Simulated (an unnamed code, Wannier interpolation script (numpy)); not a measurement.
**TaN: Hall response under strain**

How sensitive is the Hall response of TaN to the lattice?

Program: the unnamed code. Level of theory: PBE, plane waves, spinors with spin–orbit coupling; Wannier interpolation. Results are calculated unless marked as measured.

## Step 1: Set-up

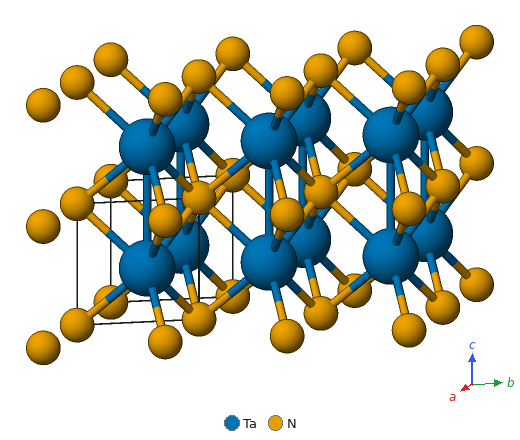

The cell as given, slightly off an axis (tantalum blue, nitrogen orange). 2×3×2 cells are drawn. Bonds to atoms that aren't drawn are left out. Some periodic images of atoms are drawn too.

As a file:

```cif
data_structure
_symmetry_space_group_name_H-M 'P 1'
_symmetry_Int_Tables_number 1
_cell_length_a 2.9380
_cell_length_b 2.9380
_cell_length_c 2.8830
_cell_angle_alpha 90.000
_cell_angle_beta 90.000
_cell_angle_gamma 120.000
_cell_volume 21.55
loop_
_atom_site_label
_atom_site_type_symbol
_atom_site_fract_x
_atom_site_fract_y
_atom_site_fract_z
_atom_site_occupancy
Ta1 Ta 0.33333 0.66667 0.50000 1
N2 N 0.00000 0.00000 0.00000 1
```

The cell is taken from the Crystallography Open Database. 

## Step 2: SCF on spinors, the unnamed code

A spin Hall current needs spin–orbit coupling here, so the states are spinors from the start. The run fixes the density and the energy scale for the windows of the Wannier step. A path through the zone is solved too, as a test for the model.

input.yaml reads:

```yaml
crystal:
  lattice:
    - [2.938, 0.0, 0.0]
    - [-1.469, 2.5443826363, 0.0]
    - [0.0, 0.0, 2.883]
  atoms:
    - { symbol: Ta, position: [0.3333333333, 0.6666666667, 0.5] }
    - { symbol: "N", position: [0.0, 0.0, 0.0] }
kpoints:
  mp_grid: { grid: [8, 8, 7] }
  band_path:
    path:
      - [0.0, 0.0, 0.0]
      - [0.5, 0.0, 0.0]
      - [0.3333333333, 0.3333333333, 0.0]
      - [0.0, 0.0, 0.0]
      - [0.0, 0.0, 0.5]
      - [0.5, 0.0, 0.5]
    npoints: 15
scf:
  occupations: { method: fermi_dirac, width: 0.05 }
  n_extra_bands: 12
  max_iter: 120
hamiltonian:
  xc: pbe
magnetization:
  noncollinear: true
  spin_orbit: true
output:
  write_bands: true
  eigenvalues: true
checkpoint:
  write: ck
```

The run is started by

```sh
$ dft run input.yaml --threads 2 --pin off --max-ram 5120MiB --backend cpu --events-out ev --progress --plain --runs-dir out
```

Numbers of over 12 decimals in the logs are rounded to 6 here.

The program printed:

```text
scf.n_extra_bands = 12 over 18 filled bands (N_el = 18.0): the run solves 30 bands
Engine: dft, aarch64-unknown-linux-gnu
Pseudopotentials: kind: paw_fr
Pseudopotential: Ta, paw_fr, valence charge 13, recommended cutoff 420 eV (normal), Ta.paw#standard-fr
Pseudopotential: N, paw_fr, valence charge 5, recommended cutoff 420 eV (normal), N.paw#standard-fr
Functional definition: PBE
[...]
k-point 0: bands = [... 14 lower, 16.0442, 16.0442, 17.2902, 17.2902, 22.4420, 22.4420, 23.5950, 23.5950, ... 8 higher]
  k-point 1: bands = [... 14 lower, 15.8783, 15.8783, 18.3781, 18.3781, 21.9208, 22.2614, 22.2614, 22.4106, ... 8 higher]
  k-point 2: bands = [... 14 lower, 16.2110, 16.2425, 20.4162, 20.4162, 20.4254, 20.8861, 20.9541, 20.9541, ... 8 higher]
  k-point 39: bands = [... 14 lower, 15.9666, 16.0939, 19.6915, 19.7872, 24.3617, 24.7992, 25.1653, 25.3710, ... 8 higher]
[key lines of the parts left out:]
SCF converged after 7 iterations
Magnetization: |M| = 0.0000 μB,  M = (+0.0000, +0.0000, +0.0000) μB
Free energy (F): -10341.078239 eV
Fermi energy:    20.412627 eV
```

The job ended after 4.8 s (2 threads of Arm Neoverse V2, shared host; peak memory 0.36 GiB; 9.2 s of CPU time).

Read from the output:

* Fermi energy: 20.41 eV

The run, held to time reversal, converged; its Fermi energy lies at 20.41 eV on this program's zero.

## Step 3: Overlaps and projections

The dense sums are done on a tight-binding model made from this coarse mesh. The frozen window covers the Fermi energy, where the model has to be best; the outer window reaches high to give the trial orbitals states to project on.

Trial orbitals: Ta 6s, Ta 5d, N 2s and N 2p (20 spinor functions). The windows are counted from the Fermi energy of the run before: outer to 17.2 eV above it, frozen to 3.0 eV.

input.yaml, the sections that differ from step 2:

```yaml
kpoints:
  mp_grid: { grid: [8, 8, 7] }
checkpoint:
  read: ck
output:
  wannier:
    kmesh: [5, 5, 5]
    projections:
      - { species: Ta, l: s, shell: 6 }
      - { species: Ta, l: d, shell: 5 }
      - { species: "N", l: s, shell: 2 }
      - { species: "N", l: p, shell: 2 }
    seedname: w
    disentanglement:
      window: [2.33, 37.63]
      frozen_window: [2.33, 23.41]
      conv_tol: 1.0e-07
      mix: 1.0
    minimise: true
    conv_tol: 1.0e-05
    max_iter: 1500
    write_tb: true
# crystal, scf, hamiltonian, magnetization: as in step 2
```

The program printed:

```text
[...]
Crystal: 2 atoms, lattice volume = 21.552 Å³
Basis set: ecut = 420 eV, 405 PW (Γ)
Bands: 30, of which v1, the nominal top of the filled ones, is band 18 counted from 1 (17 counted from 0)
Symmetry: 12 space group operations + 12 with time reversal
[...]
k-points: 40 of 448 (time reversal used)
Projection manifold: j_resolved (fully-relativistic pseudo-atomic orbitals)
[...]
WARN: <dir> 360 periodic images of 360 elements of H(R) lie 4.88e-4 to 1.95e-3 Å beyond their element's nearest image, near the 9.77e-4 Å window within which an element is shared among its images; whether they share it moves the interpolated H(k) by 2.1e-2 eV (Frobenius norm, root mean square over the Brillouin zone); at the model's own mesh points H(k) does not change
[key lines of the parts left out:]
SCF converged after 2 iterations
Magnetization: |M| = 0.0000 μB,  M = (+0.0000, +0.0000, +0.0000) μB
Free energy (F): -10341.078239 eV
Fermi energy:    20.412619 eV
```

Elapsed: 10 s, on 2 threads; peak memory 0.4 GiB.

This step gave:

```
gauge-invariant spread                         : 18.74 Å²
total spread                                   : 21.40 Å²
line searches of the spread                    : 170
subspace iterations                            : 90
mean miss of frozen states between mesh points : 0.006843 eV
```

## Step 4: Interpolation on dense meshes

Now the model is summed over the zone. Several meshes show the convergence; the finer ones use the symmetry of the state to skip equivalent points.

A script picks the subspace from the projections, lowers the spread by a short descent, and takes spin and orbital operators from the orthonormalised projections. Pairs of states closer than 0.02 eV are damped in the spin and orbital sums (the key broadening serves the optics alone). Meshes are rounded to multiples of the Wannier mesh, and the results are averaged over the point group, which imposes its zeros and equalities. The tops of the windows are set anew from the energies on the Wannier mesh. 

berry.in reads:

```
seed = w
model = projections
fermi_energy = 20.41263
temperature = 100
threads = 2
electrons = 10
meshes = 30 30 30  65 65 65  95 95 95
reduce_mesh = true
outer_window = 2.33 36.77
frozen_window = 2.33 23.41
subspace_iterations = 15
spread_steps = 150
start = atomic
broadening = 0.05
plane = -0.5 -0.5 -0.0  1 0 0  0 1 0
plane_points = 61
node_window = 0.2
node_mesh = 14
bands_file = bands.tsv
path = 0 0 0  0.5 -0 0  0.33333333 0.33333333 0  0 0 0  0 0 0.5  0.5 -0 0.5
check_window = 1.5
```

The run is started by

```sh
$ python berry.py berry.in
```

The program printed:

```text
Wannier interpolation of Berry-phase quantities

 bands 36, functions 20, k-points 125 (5 5 5), neighbours 8
 states in the outer window: 22 to 27; frozen: 10 to 14
 subspace: Omega_I = 20.7741 A^2 after 15 iterations; least singular value of the projections 2.56e-01; spread descent 82 steps; share on the trial orbitals 0.9927
 total spread 23.7902 A^2
   n      centre (A)                     spread (A^2)
   1    0.0000    1.9019    1.4415     1.8585
   2    0.0000    1.9019    1.4415     1.8585
   3    0.0000    1.6928    1.4415     1.5848
   4    0.0000    1.6928    1.4415     1.5848
   5    0.0000    1.6380    1.4415     1.1644
   6    0.0000    1.6380    1.4415     1.1644
[...]
sums are averaged over 24 operations of the point group (12 with time reversal)
 Fermi level of the model for 10 electrons at 100 K: 20.3960 eV (-17 meV from the typed one)

 bands on the path within 1.5 eV of the Fermi level: miss against the run's own, r.m.s. 71.1 meV, largest 314 meV (279 levels)
 model ready after 8 s

 anomalous Hall conductivity at the Fermi level (S/cm)
   mesh            T = 0: yz          zx          xy    |  T: yz          zx          xy       seconds   points summed
   30   30   30          0.0         0.0         0.0  |         0.0         0.0         0.0       8.8     27000
   65   65   65          0.0         0.0         0.0  |         0.0         0.0         0.0       6.0     18375
   95   95   95          0.0         0.0         0.0  |         0.0         0.0         0.0      16.2     50000
 mesh 30 30 30: spin Hall z:xy x:yz y:zx    -538.9     -14.3       8.9; orbital    2404.9     962.4    1030.5; Nernst   0.000   0.000   0.000
 mesh 65 65 65: spin Hall z:xy x:yz y:zx    -533.9     -34.6       7.6; orbital    2373.6     967.1    1031.0; Nernst   0.000   0.000   0.000
 mesh 95 95 95: spin Hall z:xy x:yz y:zx    -540.9     -38.6       8.6; orbital    2375.5     967.2    1035.3; Nernst   0.000   0.000   0.000
 largest part removed by the averaging on the shifted mesh 30 30 30 (noise of model and mesh): ahc 3, shc 8, ohc 73

 at the Fermi level, T = 100 K: states below 10.000, density of states 0.074 /eV a cell
[...]
plasma energies xx yy zz (eV):    0.596    0.596    0.652
[...]
spin Hall conductivity ((hbar/e) S/cm); rows current, columns field
   x         0.0        0.0        0.0
             0.0        0.0      -38.6
             0.0       -8.6        0.0
   y         0.0        0.0       38.6
             0.0        0.0        0.0
             8.6        0.0        0.0
   z         0.0     -540.9        0.0
           540.9        0.0        0.0
             0.0        0.0        0.0
 orbital (atom-centred) Hall conductivity ((hbar/e) S/cm); rows current, columns field
   x         0.0        0.0        0.0
             0.0        0.0      967.2
             0.0    -1035.3        0.0
   y         0.0        0.0     -967.2
             0.0        0.0        0.0
          1035.3        0.0        0.0
   z         0.0     2375.5        0.0
         -2375.5        0.0        0.0
             0.0        0.0        0.0
[...]
curvature map on 61 x 61 points: largest |Omega| x y z (A^2)        0.1        0.2       43.0

 touching points of neighbouring bands within 0.2 eV: 3 found (0 s; the search isn't exhaustive)
    k (fractional)              lower band  E-EF (eV)  Chern number
   0.0000   0.0054   0.3743       11       0.127 line or unresolved
   0.0000   0.0009  -0.3520       11       0.181 line or unresolved
  -0.0427  -0.0796  -0.4995       11       0.182 line or unresolved

 done after 42 s
```

Wall time 42 s (2 threads); peak memory 0.22 GiB.

The model misses the run's bands near the Fermi energy by more than 50 meV r.m.s. or 400 meV, so its sums are not taken as properties.

Read from the output:

```
least singular value of the projections            : 0.2560
miss along the path near the Fermi energy, r.m.s.  : 0.07109 eV
miss along the path near the Fermi energy, largest : 0.3139 eV
```

## Step 5: Self-consistent run, the unnamed code

The cell is changed (volume strain -0.030, counted from the unstrained cell), and the chain is run anew.

The cell differs from the one that the last finished run ended in (a 2.938 → 2.908 Å, b 2.938 → 2.908 Å, c 2.883 → 2.854 Å).

input.yaml, the sections that differ from step 3:

```yaml
crystal:
  lattice:
    - [2.9083212, 0.0, 0.0]
    - [-1.4541606, 2.51868004, 0.0]
    - [0.0, 0.0, 2.8538768]
  atoms:
    - { symbol: Ta, position: [0.3333333333, 0.6666666667, 0.5] }
    - { symbol: "N", position: [0.0, 0.0, 0.0] }
kpoints:
  mp_grid: { grid: [8, 8, 7] }
  band_path:
    path:
      - [0.0, 0.0, 0.0]
      - [0.5000000001, -2.0e-10, 0.0]
      - [0.3333333334, 0.3333333331, 0.0]
      - [0.0, 0.0, 0.0]
      - [0.0, 0.0, 0.5]
      - [0.5000000001, -2.0e-10, 0.5]
    npoints: 15
output:
  write_bands: true
  eigenvalues: true
checkpoint:
  write: ck
# scf, hamiltonian, magnetization: as in step 3
```

The run is started by

```sh
$ dft run input.yaml --threads 2 --pin off --max-ram 5120MiB --backend cpu --events-out ev --progress --plain --runs-dir out
```

The program printed:

```text
[...]
Crystal: 2 atoms, lattice volume = 20.905 Å³
Basis set: ecut = 420 eV, 405 PW (Γ)
Bands: 30, of which v1, the nominal top of the filled ones, is band 18 counted from 1 (17 counted from 0)
Symmetry: 12 space group operations + 12 with time reversal
[...]
k-points: 40 of 448 (time reversal used)
Projection manifold: j_resolved (fully-relativistic pseudo-atomic orbitals)
[...]
k-point 0: bands = [... 14 lower, 16.5911, 16.5911, 17.9412, 17.9412, 23.3583, 23.3583, 24.4290, 24.4290, ... 8 higher]
  k-point 1: bands = [... 14 lower, 16.4355, 16.4355, 19.0149, 19.0149, 22.6862, 23.0246, 23.0246, 23.1778, ... 8 higher]
  k-point 2: bands = [... 14 lower, 16.7812, 16.8131, 21.1153, 21.1153, 21.1290, 21.5921, 21.6568, 21.6568, ... 8 higher]
  k-point 39: bands = [... 14 lower, 16.6136, 16.7505, 20.3948, 20.5038, 25.2980, 25.7423, 26.0726, 26.2820, ... 8 higher]
[key lines of the parts left out:]
SCF converged after 7 iterations
Magnetization: |M| = 0.0000 μB,  M = (+0.0000, +0.0000, +0.0000) μB
Free energy (F): -10341.038049 eV
Fermi energy:    21.106532 eV
```

Elapsed: 4.6 s, on 2 threads; peak memory 0.36 GiB; 9.1 s of CPU time.

Read from the output:

- Fermi energy: 21.11 eV

The run, held to time reversal, converged; its Fermi energy lies at 21.11 eV on this program's zero.

## Step 6: Overlaps and projections

The Wannier step is made anew for this run.

Trial orbitals: Ta 6s, Ta 5d, N 2s and N 2p (20 spinor functions). The windows are counted from the Fermi energy of the run before: outer to 17.7 eV above it, frozen to 3.0 eV.

input.yaml, the sections that differ from step 5:

```yaml
kpoints:
  mp_grid: { grid: [8, 8, 7] }
checkpoint:
  read: ck
output:
  wannier:
    kmesh: [5, 5, 5]
    projections:
      - { species: Ta, l: s, shell: 6 }
      - { species: Ta, l: d, shell: 5 }
      - { species: "N", l: s, shell: 2 }
      - { species: "N", l: p, shell: 2 }
    seedname: w
    disentanglement: { window: [2.79, 38.82], frozen_window: [2.79, 24.11] }
# crystal, scf, hamiltonian, magnetization: as in step 5
```

The program printed:

```text
[...]
Crystal: 2 atoms, lattice volume = 20.905 Å³
Basis set: ecut = 420 eV, 405 PW (Γ)
Bands: 30, of which v1, the nominal top of the filled ones, is band 18 counted from 1 (17 counted from 0)
Symmetry: 12 space group operations + 12 with time reversal
[...]
k-points: 40 of 448 (time reversal used)
Projection manifold: j_resolved (fully-relativistic pseudo-atomic orbitals)
[...]
k-point 0: bands = [... 14 lower, 16.5911, 16.5911, 17.9412, 17.9412, 23.3584, 23.3584, 24.4290, 24.4290, ... 8 higher]
  k-point 1: bands = [... 14 lower, 16.4355, 16.4355, 19.0149, 19.0149, 22.6861, 23.0246, 23.0246, 23.1778, ... 8 higher]
  k-point 2: bands = [... 14 lower, 16.7812, 16.8131, 21.1153, 21.1153, 21.1290, 21.5921, 21.6568, 21.6568, ... 8 higher]
  k-point 39: bands = [... 14 lower, 16.6136, 16.7505, 20.3948, 20.5038, 25.2980, 25.7423, 26.0726, 26.2820, ... 8 higher]
[key lines of the parts left out:]
SCF converged after 2 iterations
Magnetization: |M| = 0.0000 μB,  M = (+0.0000, +0.0000, +0.0000) μB
Free energy (F): -10341.038049 eV
Fermi energy:    21.106529 eV
```

It took 5.6 s on 2 threads; peak memory 0.4 GiB; 10 s of CPU time.

The run wrote the overlaps, projections and energies for the next step.

## Step 7: Interpolation on dense meshes

The script again builds its own model from the overlaps and sums it.

berry.in reads:

```
seed = w
model = projections
fermi_energy = 21.10653
temperature = 100
threads = 2
electrons = 10
meshes = 30 30 30  65 65 65  95 95 95
reduce_mesh = true
outer_window = 2.79 37.89
frozen_window = 2.79 24.11
subspace_iterations = 15
spread_steps = 150
start = atomic
broadening = 0.2
plane = -0.5 -0.5 -0.0  1 0 0  0 1 0
plane_points = 61
node_window = 0.2
node_mesh = 14
bands_file = bands.tsv
path = 0 0 0  0.5 -2e-10 0  0.33333333 0.33333333 0  0 0 0  0 0 0.5  0.5 -2e-10 0.5
check_window = 1.5
```

The run is started by

```sh
$ python berry.py berry.in
```

The program printed:

```text
Wannier interpolation of Berry-phase quantities

 bands 36, functions 20, k-points 125 (5 5 5), neighbours 8
 states in the outer window: 22 to 27; frozen: 10 to 14
 subspace: Omega_I = 20.5585 A^2 after 15 iterations; least singular value of the projections 2.45e-01; spread descent 74 steps; share on the trial orbitals 0.9925
 total spread 23.6305 A^2
   n      centre (A)                     spread (A^2)
   1    0.0000    1.8807    1.4269     1.8587
   2    0.0000    1.8807    1.4269     1.8587
   3    0.0000    1.6756    1.4269     1.5754
   4    0.0000    1.6756    1.4269     1.5754
   5    0.0000    1.6201    1.4269     1.1535
   6    0.0000    1.6201    1.4269     1.1535
[...]
sums are averaged over 24 operations of the point group (12 with time reversal)
 Fermi level of the model for 10 electrons at 100 K: 21.0754 eV (-31 meV from the typed one)

 bands on the path within 1.5 eV of the Fermi level: miss against the run's own, r.m.s. 68.9 meV, largest 300 meV (275 levels)
 model ready after 8 s

 anomalous Hall conductivity at the Fermi level (S/cm)
   mesh            T = 0: yz          zx          xy    |  T: yz          zx          xy       seconds   points summed
   30   30   30          0.0         0.0         0.0  |         0.0         0.0         0.0       8.8     27000
   65   65   65          0.0         0.0         0.0  |         0.0         0.0         0.0       6.0     18375
   95   95   95          0.0         0.0         0.0  |         0.0         0.0         0.0      16.1     50000
 mesh 30 30 30: spin Hall z:xy x:yz y:zx    -536.1      17.8      15.7; orbital    2500.3    1018.0    1109.9; Nernst   0.000   0.000   0.000
 mesh 65 65 65: spin Hall z:xy x:yz y:zx    -524.6      25.5      17.6; orbital    2469.3    1021.1    1113.1; Nernst   0.000   0.000   0.000
 mesh 95 95 95: spin Hall z:xy x:yz y:zx    -530.6      28.9      18.4; orbital    2475.5    1020.4    1115.8; Nernst   0.000   0.000   0.000
 largest part removed by the averaging on the shifted mesh 30 30 30 (noise of model and mesh): ahc 3, shc 14, ohc 79

 at the Fermi level, T = 100 K: states below 10.000, density of states 0.085 /eV a cell
[...]
plasma energies xx yy zz (eV):    0.598    0.598    0.639
[...]
spin Hall conductivity ((hbar/e) S/cm); rows current, columns field
   x         0.0        0.0        0.0
             0.0        0.0       28.9
             0.0      -18.4        0.0
   y         0.0        0.0      -28.9
             0.0        0.0        0.0
            18.4        0.0        0.0
   z         0.0     -530.6        0.0
           530.6        0.0        0.0
             0.0        0.0        0.0
 orbital (atom-centred) Hall conductivity ((hbar/e) S/cm); rows current, columns field
   x         0.0        0.0        0.0
             0.0        0.0     1020.4
             0.0    -1115.8        0.0
   y         0.0        0.0    -1020.4
             0.0        0.0        0.0
          1115.8        0.0        0.0
   z         0.0     2475.5        0.0
         -2475.5        0.0        0.0
             0.0        0.0        0.0
[...]
curvature map on 61 x 61 points: largest |Omega| x y z (A^2)        0.1        0.2       42.5

 touching points of neighbouring bands within 0.2 eV: 5 found (1 s; the search isn't exhaustive)
    k (fractional)              lower band  E-EF (eV)  Chern number
   0.0000   0.0031   0.3848       11       0.114 line or unresolved
   0.0345  -0.0658  -0.4981       11       0.007 line or unresolved
   0.0000  -0.0061  -0.3887       11       0.106 line or unresolved
  -0.0345   0.0658   0.4981       11       0.007 line or unresolved
   0.5000  -0.5000   0.5000        9      -0.183 line or unresolved

 done after 41 s
```

Elapsed: 42 s, on 2 threads; peak memory 0.22 GiB.

The model misses the run's bands near the Fermi energy by more than 50 meV r.m.s. or 400 meV, so its sums are not taken as properties.

Read from the output:

```
least singular value of the projections            : 0.2448
miss along the path near the Fermi energy, r.m.s.  : 0.06894 eV
miss along the path near the Fermi energy, largest : 0.2996 eV
```

(Part 1 of 2 ends here.)

[Logs and program files are shortened in this print: banners, set-up blocks, solver, clock and traceback lines can be left out without a mark of their own.]

[Logs are printed without paths, hosts, clocks, repeated set-up lines and the standing remarks that a program may print on its own settings, such as how far it seeks lower states.]

[Hosts, paths, dates, database ids (printed as entryN), source tags and the programs' standing remarks are cut or masked in the printed files.]

[Where a cell is said to come from a database of computed structures, the database is the Materials Project.]

[Lattice constants of own cells that a recipe calls measured were typed without a cited source.]
